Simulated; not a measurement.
# B₂H₂+ (doublet): correlated methods under varied settings

What do other methods and options give for B₂H₂+ (doublet) at this geometry, and how long do they take?

Program: an electronic-structure code, Gaussian basis. Level of theory: the settings change from run to run. These are calculated values, not measurements.

14 further runs of the same task are left out: 3 that didn't finish, 11 set aside as unsound or not needed.

## 1. The geometry

The geometry is a PBE0/def2-TZVP stationary point (not a proven minimum) of the parent state, kept for this charge and spin.

4 atoms, charge 1, spin multiplicity 2.

Atoms are counted from 1 here; the program's logs count them from 0.

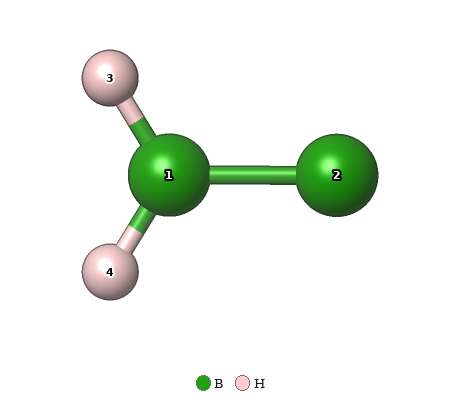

The structure; boron green, hydrogen pink; atoms are numbered from 1 in the order of the file.

## 2. BCCD on UHF/6-31G

Contents of in.yaml:

```yaml
crystal:
  periodic: [false, false, false]
  atoms:
    - {symbol: B, position_ang: [0.000000, 0.000000, 0.752901]}
    - {symbol: B, position_ang: [0.000000, 0.000000, -1.009563]}
    - {symbol: H, position_ang: [0.000000, 1.023985, 1.376457]}
    - {symbol: H, position_ang: [0.000000, -1.023985, 1.376457]}
basis:
  gaussian: {orbitals: 6-31G}
total_charge: 1
magnetization: {spin_polarized: true, initial_magnetization: 1}
correlation: {method: bccd, electrons: all}
```

On the command line:

```bash
> dft run in.yaml --threads 1 --pin off --events-out ev --progress --plain --max-ram 2393MiB
```

What it wrote:

```text
Functional definition: HF
  name "HF"
  cite "Fock, Z. Phys. 61, 126 (1930) doi:10.1007/BF01340294"
  parent pbe
  exchange = exact_x
  correlation = 0
316 factors; integrals over basis functions are off by at most 2.6e-4 eV
mean field evaluation 1: about -1361.0424 eV, gradient 1.0e1 eV
mean field evaluation 2: about -1361.0376 eV, gradient 1.0e1 eV
mean field evaluation 4: about -1362.4066 eV, gradient 1.5e0 eV
mean field evaluation 8: about -1362.4687 eV, gradient 2.5e-3 eV
mean field evaluation 16: about -1362.4719 eV, gradient 2.1e-1 eV
mean field evaluation 32: about -1360.3998 eV, gradient 1.4e0 eV
mean field evaluation 64: about -1359.7194 eV, gradient 8.9e-3 eV
mean field evaluation 96: about -1360.4944 eV, gradient 1.8e-4 eV
mean field evaluation 128: about -1362.4687 eV, gradient 3.8e-4 eV
mean field -1362.46871926 eV, -50.0698019183 hartree, gradient 5.1e-6 eV, S^2 0.755407; 3 other end points of the search recorded, 0 dependent functions left out
determinant -1362.46871926 eV, -50.0698019183 hartree, with singles and doubles -1365.04160393 eV, -50.1643536858 hartree
determinant -1360.49435743 eV, -49.9972454592 hartree, with singles and doubles -1363.23468943 eV, -50.0979508029 hartree
determinant -1359.71942486 eV, -49.9687672128 hartree, with singles and doubles -1362.18597156 eV, -50.0594111322 hartree
reference -1362.46871926 eV, -50.0698019183 hartree; 6, 5 occupied and 16, 17 virtual orbitals, 316 factors
second order -1.84760151 eV of doubles, -0.00000000 eV of singles
cycle   1  -2.57306950 eV  change   -1.8e-4 eV  update   4.2e-3
cycle   2  -2.57157334 eV  change    1.5e-3 eV  update   1.2e-3
cycle   3  -2.57132636 eV  change    2.5e-4 eV  update   6.2e-4
cycle   4  -2.57137175 eV  change   -4.5e-5 eV  update   2.6e-4
cycle   5  -2.57154952 eV  change   -1.8e-4 eV  update   1.2e-4
cycle   6  -2.57163264 eV  change   -8.3e-5 eV  update   4.3e-5
cycle   7  -2.57166494 eV  change   -3.2e-5 eV  update   1.4e-5
cycle   8  -2.57167197 eV  change   -7.0e-6 eV  update   4.2e-6
Total energy: -1365.04039123 eV, -50.1643091202 hartree
```

It took 0.63 s on 1 thread of Arm Neoverse V1, shared host.

From the report: ⟨S²⟩ of the determinant 0.755 (pure doublet: 0.75); correlation -2.5717 eV; largest double amplitude 0.07.

## 3. BCCD on ROHF/6-31G

in.yaml: that of step 2 with these lines changed.

```diff
@@ -10,3 +10,5 @@
 total_charge: 1
-magnetization: {spin_polarized: true, initial_magnetization: 1}
+magnetization: {spin_polarized: false, initial_magnetization: 1}
+hamiltonian: {pseudopotentials: {relativity: none}}
 correlation: {method: bccd, electrons: all}
+output: {forces: true}
```

The command is unchanged.

What it wrote:

```text
Functional definition: HF
  name "HF"
  cite "Fock, Z. Phys. 61, 126 (1930) doi:10.1007/BF01340294"
  parent pbe
  exchange = exact_x
  correlation = 0
316 factors; integrals over basis functions are off by at most 2.6e-4 eV
mean field evaluation 1: about -1361.0827 eV, gradient 1.2e1 eV
mean field evaluation 2: about -1361.0779 eV, gradient 1.2e1 eV
mean field evaluation 4: about -1362.3738 eV, gradient 1.7e0 eV
mean field evaluation 8: about -1362.4289 eV, gradient 1.8e-4 eV
mean field evaluation 16: about -1362.4336 eV, gradient 9.4e-2 eV
mean field evaluation 32: about -1353.4141 eV, gradient 5.5e-1 eV
mean field evaluation 64: about -1360.2714 eV, gradient 1.3e-1 eV
mean field evaluation 96: about -1354.5621 eV, gradient 2.4e-3 eV
mean field evaluation 128: about -1360.2691 eV, gradient 5.3e-2 eV
mean field -1362.42893664 eV, -50.0683399339 hartree, gradient 2.6e-6 eV, S^2 0.750000; 4 other end points of the search recorded, 0 dependent functions left out
determinant -1362.42893664 eV, -50.0683399339 hartree, with singles and doubles -1365.03821282 eV, -50.1642290649 hartree
determinant -1360.26950590 eV, -49.9889823181 hartree, with singles and doubles -1363.24932486 eV, -50.0984886449 hartree
determinant -1359.41758079 eV, -49.9576746477 hartree, with singles and doubles -1362.19573430 eV, -50.0597699062 hartree
reference -1362.42893664 eV, -50.0683399339 hartree; 6, 5 occupied and 16, 17 virtual orbitals, 316 factors
second order -1.85412508 eV of doubles, -0.02070684 eV of singles
cycle   1  -2.61268018 eV  change   -3.4e-3 eV  update   5.5e-3
cycle   2  -2.61066478 eV  change    2.0e-3 eV  update   2.0e-3
cycle   3  -2.61055880 eV  change    1.1e-4 eV  update   9.9e-4
cycle   4  -2.61090772 eV  change   -3.5e-4 eV  update   3.9e-4
cycle   5  -2.61130460 eV  change   -4.0e-4 eV  update   1.9e-4
cycle   6  -2.61142822 eV  change   -1.2e-4 eV  update   6.8e-5
cycle   7  -2.61145425 eV  change   -2.6e-5 eV  update   1.8e-5
cycle   8  -2.61145708 eV  change   -2.8e-6 eV  update   5.2e-6
cycle   9  -2.61145628 eV  change    8.0e-7 eV  update   2.2e-6
cycle  10  -2.61145580 eV  change    4.8e-7 eV  update   8.4e-7
the calculation of the forces begins
Total energy: -1365.04039244 eV, -50.1643091645 hartree
Atom 0 at     0.000000     0.000000     0.752901 Å, force     0.000000     0.000000     1.130985 eV/Å
Atom 1 at     0.000000     0.000000    -1.009563 Å, force     0.000000     0.000000    -0.224388 eV/Å
Atom 2 at     0.000000     1.023985     1.376457 Å, force     0.000000     0.235652    -0.453299 eV/Å
Atom 3 at     0.000000    -1.023985     1.376457 Å, force     0.000000    -0.235652    -0.453299 eV/Å
Dipole moment:    -0.000000     0.000000    -0.476693 e Å
```

It took 0.99 s on 1 thread of Arm Neoverse V1, shared host.

From the report: correlation -2.6115 eV; largest double amplitude 0.07.

## 4. CCSDT on UHF/6-31G

in.yaml: that of step 3 with these lines changed.

```diff
@@ -10,5 +10,4 @@
 total_charge: 1
-magnetization: {spin_polarized: false, initial_magnetization: 1}
-hamiltonian: {pseudopotentials: {relativity: none}}
-correlation: {method: bccd, electrons: all}
-output: {forces: true}
+magnetization: {spin_polarized: true, initial_magnetization: 1}
+correlation: {method: ccsdt, electrons: valence}
+scf: {omitted_lower_state_checks: [cluster_reference]}
```

Launched as before.

What it wrote:

```text
Functional definition: HF
  name "HF"
  cite "Fock, Z. Phys. 61, 126 (1930) doi:10.1007/BF01340294"
  parent pbe
  exchange = exact_x
  correlation = 0
these checks for a lower state are left out or cut short: cluster_reference
505 factors; integrals over basis functions are off by at most 1.6e-7 eV
mean field evaluation 1: about -1361.0424 eV, gradient 1.0e1 eV
mean field evaluation 2: about -1361.0376 eV, gradient 1.0e1 eV
mean field evaluation 4: about -1362.4066 eV, gradient 1.5e0 eV
mean field evaluation 8: about -1362.4687 eV, gradient 2.5e-3 eV
mean field evaluation 16: about -1360.4944 eV, gradient 4.3e-2 eV
mean field -1362.46871460 eV, -50.0698017469 hartree, gradient 5.1e-6 eV, S^2 0.755407; 2 other end points of the search recorded, 0 dependent functions left out
2 core orbitals not correlated: weight in the atoms' cores, before any rotation towards them, 1.000 or more for the frozen orbitals, at most 0.000 for the correlated occupied ones
reference -1362.46871460 eV, -50.0698017469 hartree; 4, 3 occupied and 16, 17 virtual orbitals, 505 factors
second order -1.78407897 eV of doubles, -0.00000000 eV of singles
cycle   1  -2.22769742 eV  change   -4.4e-1 eV  update   6.3e-2
cycle   2  -2.50735620 eV  change   -2.8e-1 eV  update   3.3e-2
cycle   3  -2.55847873 eV  change   -5.1e-2 eV  update   1.6e-2
cycle   4  -2.57883099 eV  change   -2.0e-2 eV  update   9.2e-3
cycle   5  -2.57980705 eV  change   -9.8e-4 eV  update   2.8e-3
cycle   6  -2.57989669 eV  change   -9.0e-5 eV  update   1.3e-3
cycle   7  -2.57999354 eV  change   -9.7e-5 eV  update   6.5e-4
cycle   8  -2.58026147 eV  change   -2.7e-4 eV  update   3.2e-4
cycle   9  -2.58038177 eV  change   -1.2e-4 eV  update   1.5e-4
cycle  10  -2.58031503 eV  change    6.7e-5 eV  update   5.9e-5
cycle  11  -2.58031220 eV  change    2.8e-6 eV  update   3.0e-5
cycle  12  -2.58031179 eV  change    4.1e-7 eV  update   1.7e-5
cycle  13  -2.58032082 eV  change   -9.0e-6 eV  update   9.4e-6
cycle  14  -2.58032586 eV  change   -5.0e-6 eV  update   4.8e-6
cycle  15  -2.58032608 eV  change   -2.2e-7 eV  update   2.3e-6
cycle  16  -2.58032409 eV  change    2.0e-6 eV  update   1.3e-6
cycle  17  -2.58032321 eV  change    8.8e-7 eV  update   6.9e-7
cycle  18  -2.58032288 eV  change    3.4e-7 eV  update   3.5e-7
Total energy: -1365.04903747 eV, -50.1646268636 hartree
Checks for a lower state left out: cluster_reference
```

Wall time 1.1 s (1 thread of Arm Neoverse V1, shared host).

From the report: ⟨S²⟩ of the determinant 0.755 (pure doublet: 0.75); correlation -2.5803 eV; T1 0.021; largest double amplitude 0.07.

## 5. HF/6-31G

in.yaml: that of step 4 with these lines changed.

```diff
@@ -10,4 +10,5 @@
 total_charge: 1
-magnetization: {spin_polarized: true, initial_magnetization: 1}
-correlation: {method: ccsdt, electrons: valence}
-scf: {omitted_lower_state_checks: [cluster_reference]}
+magnetization: {spin_polarized: false, initial_magnetization: 1}
+hamiltonian: {xc: hf}
+scf: {lower_state_search: off}
+output: {orbitals: {seedname: orbitals}}
```

The command is unchanged.

What it wrote:

```text
Functional definition: HF
  name "HF"
  cite "Fock, Z. Phys. 61, 126 (1930) doi:10.1007/BF01340294"
  parent pbe
  exchange = exact_x
  correlation = 0
these checks for a lower state are left out or cut short: stability, starts, cluster_reference, orbital_swaps, neighbouring_geometries, increment
316 factors; integrals over basis functions are off by at most 2.6e-4 eV
mean field evaluation 1: about -1361.0827 eV, gradient 1.2e1 eV
mean field evaluation 2: about -1361.0779 eV, gradient 1.2e1 eV
mean field evaluation 4: about -1362.3738 eV, gradient 1.7e0 eV
mean field evaluation 8: about -1362.4289 eV, gradient 1.8e-4 eV
mean field -1362.42893664 eV, -50.0683399339 hartree, gradient 2.6e-6 eV, S^2 0.750000; 0 other end points of the search recorded, 0 dependent functions left out
reference -1362.42893664 eV, -50.0683399339 hartree; 6, 5 occupied and 16, 17 virtual orbitals, 316 factors
Total energy: -1362.42893664 eV, -50.0683399339 hartree
Checks for a lower state left out: stability, starts, cluster_reference, orbital_swaps, neighbouring_geometries, increment
```

Wall time 0.09 s (1 thread of Arm Neoverse V1, shared host).

## 6. CCSDT on UHF/6-31G

in.yaml: that of step 5 with these lines changed.

```diff
@@ -10,5 +10,5 @@
 total_charge: 1
-magnetization: {spin_polarized: false, initial_magnetization: 1}
-hamiltonian: {xc: hf}
-scf: {lower_state_search: off}
-output: {orbitals: {seedname: orbitals}}
+magnetization: {spin_polarized: true, initial_magnetization: 1}
+hamiltonian: {pseudopotentials: {relativity: none}}
+correlation: {method: ccsdt, electrons: outside_noble_gas, diis_vectors: 1}
+output: {forces: true}
```

The command is unchanged.

What it wrote:

```text
Functional definition: HF
  name "HF"
  cite "Fock, Z. Phys. 61, 126 (1930) doi:10.1007/BF01340294"
  parent pbe
  exchange = exact_x
  correlation = 0
505 factors; integrals over basis functions are off by at most 1.6e-7 eV
mean field evaluation 1: about -1361.0424 eV, gradient 1.0e1 eV
mean field evaluation 2: about -1361.0376 eV, gradient 1.0e1 eV
mean field evaluation 4: about -1362.4066 eV, gradient 1.5e0 eV
mean field evaluation 8: about -1362.4687 eV, gradient 2.5e-3 eV
mean field evaluation 16: about -1362.4719 eV, gradient 2.1e-1 eV
mean field evaluation 32: about -1360.3999 eV, gradient 1.4e0 eV
mean field evaluation 64: about -1359.7194 eV, gradient 8.9e-3 eV
mean field evaluation 96: about -1360.4944 eV, gradient 1.8e-4 eV
mean field evaluation 128: about -1362.4687 eV, gradient 3.8e-4 eV
mean field -1362.46871460 eV, -50.0698017469 hartree, gradient 5.1e-6 eV, S^2 0.755407; 3 other end points of the search recorded, 0 dependent functions left out
determinant -1362.46871460 eV, -50.0698017469 hartree, with singles and doubles -1364.98194594 eV, -50.1621612951 hartree
determinant -1360.49438252 eV, -49.9972463814 hartree, with singles and doubles -1363.17496525 eV, -50.0957559796 hartree
determinant -1359.71943161 eV, -49.9687674608 hartree, with singles and doubles -1362.12712097 eV, -50.0572484128 hartree
2 core orbitals not correlated: weight in the atoms' cores, before any rotation towards them, 1.000 or more for the frozen orbitals, at most 0.000 for the correlated occupied ones
reference -1362.46871460 eV, -50.0698017469 hartree; 4, 3 occupied and 16, 17 virtual orbitals, 505 factors
second order -1.78407897 eV of doubles, -0.00000000 eV of singles
cycle   1  -2.22769742 eV  change   -4.4e-1 eV  update   6.3e-2
cycle   2  -2.50735620 eV  change   -2.8e-1 eV  update   3.3e-2
cycle   3  -2.55147065 eV  change   -4.4e-2 eV  update   1.6e-2
cycle   4  -2.56027777 eV  change   -8.8e-3 eV  update   9.4e-3
cycle   5  -2.56226065 eV  change   -2.0e-3 eV  update   6.5e-3
cycle   6  -2.56783194 eV  change   -5.6e-3 eV  update   4.4e-3
cycle   7  -2.57141051 eV  change   -3.6e-3 eV  update   3.2e-3
cycle   8  -2.57491574 eV  change   -3.5e-3 eV  update   2.1e-3
cycle   9  -2.57605143 eV  change   -1.1e-3 eV  update   1.5e-3
cycle  10  -2.57745510 eV  change   -1.4e-3 eV  update   1.0e-3
cycle  11  -2.57827253 eV  change   -8.2e-4 eV  update   7.5e-4
cycle  12  -2.57909100 eV  change   -8.2e-4 eV  update   5.2e-4
cycle  13  -2.57935431 eV  change   -2.6e-4 eV  update   3.8e-4
cycle  14  -2.57966411 eV  change   -3.1e-4 eV  update   2.6e-4
cycle  15  -2.57983384 eV  change   -1.7e-4 eV  update   1.9e-4
cycle  16  -2.58002695 eV  change   -1.9e-4 eV  update   1.4e-4
cycle  17  -2.58009306 eV  change   -6.6e-5 eV  update   1.0e-4
cycle  18  -2.58016632 eV  change   -7.3e-5 eV  update   7.0e-5
cycle  19  -2.58020233 eV  change   -3.6e-5 eV  update   5.2e-5
cycle  20  -2.58024868 eV  change   -4.6e-5 eV  update   3.8e-5
cycle  21  -2.58026617 eV  change   -1.7e-5 eV  update   2.8e-5
cycle  22  -2.58028467 eV  change   -1.8e-5 eV  update   2.0e-5
cycle  23  -2.58029246 eV  change   -7.8e-6 eV  update   1.5e-5
cycle  24  -2.58030371 eV  change   -1.1e-5 eV  update   1.1e-5
cycle  25  -2.58030839 eV  change   -4.7e-6 eV  update   8.2e-6
cycle  26  -2.58031337 eV  change   -5.0e-6 eV  update   5.9e-6
cycle  27  -2.58031507 eV  change   -1.7e-6 eV  update   4.4e-6
cycle  28  -2.58031785 eV  change   -2.8e-6 eV  update   3.2e-6
cycle  29  -2.58031908 eV  change   -1.2e-6 eV  update   2.5e-6
cycle  30  -2.58032049 eV  change   -1.4e-6 eV  update   1.8e-6
cycle  31  -2.58032086 eV  change   -3.7e-7 eV  update   1.4e-6
cycle  32  -2.58032156 eV  change   -7.1e-7 eV  update   9.9e-7
cycle  33  -2.58032189 eV  change   -3.3e-7 eV  update   7.6e-7
cycle  34  -2.58032231 eV  change   -4.2e-7 eV  update   5.7e-7
cycle  35  -2.58032241 eV  change   -1.0e-7 eV  update   4.2e-7
the calculation of the forces begins
Total energy: -1365.04903701 eV, -50.1646268467 hartree
Atom 0 at     0.000000     0.000000     0.752901 Å, force     0.000000     0.000000     1.074293 eV/Å
Atom 1 at     0.000000     0.000000    -1.009563 Å, force    -0.000000    -0.000000    -0.225570 eV/Å
Atom 2 at     0.000000     1.023985     1.376457 Å, force    -0.000000     0.266742    -0.424362 eV/Å
Atom 3 at     0.000000    -1.023985     1.376457 Å, force    -0.000000    -0.266742    -0.424362 eV/Å
Dipole moment:     0.000000    -0.000000    -0.466174 e Å
```

It took 4.2 s on 1 thread of Arm Neoverse V1, shared host.

From the report: ⟨S²⟩ of the determinant 0.755 (pure doublet: 0.75); correlation -2.5803 eV; T1 0.021; largest double amplitude 0.07.

## 7. CCSD on ROHF/6-31++G**

Contents of in.yaml:

```yaml
crystal:
  periodic: [false, false, false]
  atoms:
    - {symbol: B, position_ang: [0.000000, 0.000000, 0.752901]}
    - {symbol: B, position_ang: [0.000000, 0.000000, -1.009563]}
    - {symbol: H, position_ang: [0.000000, 1.023985, 1.376457]}
    - {symbol: H, position_ang: [0.000000, -1.023985, 1.376457]}
basis:
  gaussian: {orbitals: "6-31++G**"}
total_charge: 1
magnetization: {spin_polarized: false, initial_magnetization: 1}
correlation: {method: ccsd, electrons: valence}
```

Launched as before.

What it wrote:

```text
Functional definition: HF
  name "HF"
  cite "Fock, Z. Phys. 61, 126 (1930) doi:10.1007/BF01340294"
  parent pbe
  exchange = exact_x
  correlation = 0
446 factors; integrals over basis functions are off by at most 9.7e-4 eV
mean field evaluation 1: about -1361.2093 eV, gradient 1.4e1 eV
mean field evaluation 2: about -1361.2100 eV, gradient 1.4e1 eV
mean field evaluation 4: about -1362.7797 eV, gradient 2.1e0 eV
mean field evaluation 8: about -1362.8760 eV, gradient 4.3e-4 eV
mean field evaluation 16: about -1362.8757 eV, gradient 1.2e-1 eV
mean field evaluation 32: about -1360.8953 eV, gradient 1.3e0 eV
mean field evaluation 64: about -1353.6112 eV, gradient 2.6e0 eV
mean field evaluation 96: about -1354.9655 eV, gradient 7.6e-2 eV
mean field evaluation 128: about -1359.8596 eV, gradient 1.8e-2 eV
mean field -1362.87604667 eV, -50.0847709244 hartree, gradient 3.6e-6 eV, S^2 0.750000; 4 other end points of the search recorded, 0 dependent functions left out
determinant -1362.87604667 eV, -50.0847709244 hartree, with singles and doubles -1366.64531374 eV, -50.2232889346 hartree
determinant -1360.70050464 eV, -50.0048212295 hartree, with singles and doubles -1364.91476697 eV, -50.1596925137 hartree
determinant -1359.85959446 eV, -49.9739183505 hartree, with singles and doubles -1363.93550081 eV, -50.1237051461 hartree
2 core orbitals not correlated: weight in the atoms' cores, before any rotation towards them, 1.000 or more for the frozen orbitals, at most 0.000 for the correlated occupied ones
reference -1362.87604667 eV, -50.0847709244 hartree; 4, 3 occupied and 44, 45 virtual orbitals, 446 factors
second order -2.88364173 eV of doubles, -0.02933138 eV of singles
cycle   1  -3.72406841 eV  change   -2.1e-1 eV  update   1.9e-2
cycle   2  -3.73263234 eV  change   -8.6e-3 eV  update   6.4e-3
cycle   3  -3.73935926 eV  change   -6.7e-3 eV  update   3.1e-3
cycle   4  -3.74290090 eV  change   -3.5e-3 eV  update   1.5e-3
cycle   5  -3.74404453 eV  change   -1.1e-3 eV  update   5.9e-4
cycle   6  -3.74436820 eV  change   -3.2e-4 eV  update   2.0e-4
cycle   7  -3.74446061 eV  change   -9.2e-5 eV  update   7.0e-5
cycle   8  -3.74447095 eV  change   -1.0e-5 eV  update   3.0e-5
cycle   9  -3.74446403 eV  change    6.9e-6 eV  update   1.1e-5
cycle  10  -3.74446326 eV  change    7.7e-7 eV  update   3.9e-6
Total energy: -1366.62050992 eV, -50.2223774110 hartree
```

Run time: 1.4 s. Hardware: 1 thread of Arm Neoverse V1, shared host.

From the report: correlation -3.7445 eV; T1 0.029; largest double amplitude 0.06.

## 8. CASCI(3,7)/6-31G*

in.yaml: that of step 7 with these lines changed.

```diff
@@ -8,5 +8,7 @@
 basis:
-  gaussian: {orbitals: "6-31++G**"}
+  gaussian: {orbitals: "6-31G*"}
 total_charge: 1
 magnetization: {spin_polarized: false, initial_magnetization: 1}
-correlation: {method: ccsd, electrons: valence}
+correlation: {active_space: {window: {electrons: 3, orbitals: 7}, fixed_orbitals: true}}
+scf: {lower_state_search: off}
+output: {forces: true}
```

Launched as before.

What it wrote:

```text
Functional definition: HF
  name "HF"
  cite "Fock, Z. Phys. 61, 126 (1930) doi:10.1007/BF01340294"
  parent pbe
  exchange = exact_x
  correlation = 0
these checks for a lower state are left out or cut short: starts, cluster_reference, orbital_swaps, neighbouring_geometries, increment
346 factors; integrals over basis functions are off by at most 6.4e-4 eV
mean field evaluation 1: about -1361.4121 eV, gradient 1.2e1 eV
mean field evaluation 2: about -1361.4136 eV, gradient 1.2e1 eV
mean field evaluation 4: about -1362.7430 eV, gradient 1.9e0 eV
mean field evaluation 8: about -1362.8123 eV, gradient 3.0e-4 eV
mean field -1362.81227902 eV, -50.0824275067 hartree, gradient 3.5e-6 eV, S^2 0.750000; 0 other end points of the search recorded, 0 dependent functions left out
reference -1362.81227902 eV, -50.0824275067 hartree; 6, 5 occupied and 28, 29 virtual orbitals, 346 factors
state -1362.87957710 eV, -50.0849006656 hartree
the calculation of the forces begins
Total energy: -1362.87957710 eV, -50.0849006656 hartree
Atom 0 at     0.000000     0.000000     0.752901 Å, force    -0.000000    -0.000000     1.199934 eV/Å
Atom 1 at     0.000000     0.000000    -1.009563 Å, force     0.000000     0.000000     0.244284 eV/Å
Atom 2 at     0.000000     1.023985     1.376457 Å, force     0.000000    -0.108463    -0.722109 eV/Å
Atom 3 at     0.000000    -1.023985     1.376457 Å, force     0.000000     0.108463    -0.722109 eV/Å
Dipole moment:    -0.000000    -0.000000    -0.574252 e Å
Checks for a lower state left out: starts, cluster_reference, orbital_swaps, neighbouring_geometries, increment
```

Run time: 0.21 s. Hardware: 1 thread of Arm Neoverse V1, shared host.

From the report: 39 determinants; active occupations 2.00, 1.00, 0.00, 0.00, 0.00, 0.00, 0.00.

[end of part 1 of 2]
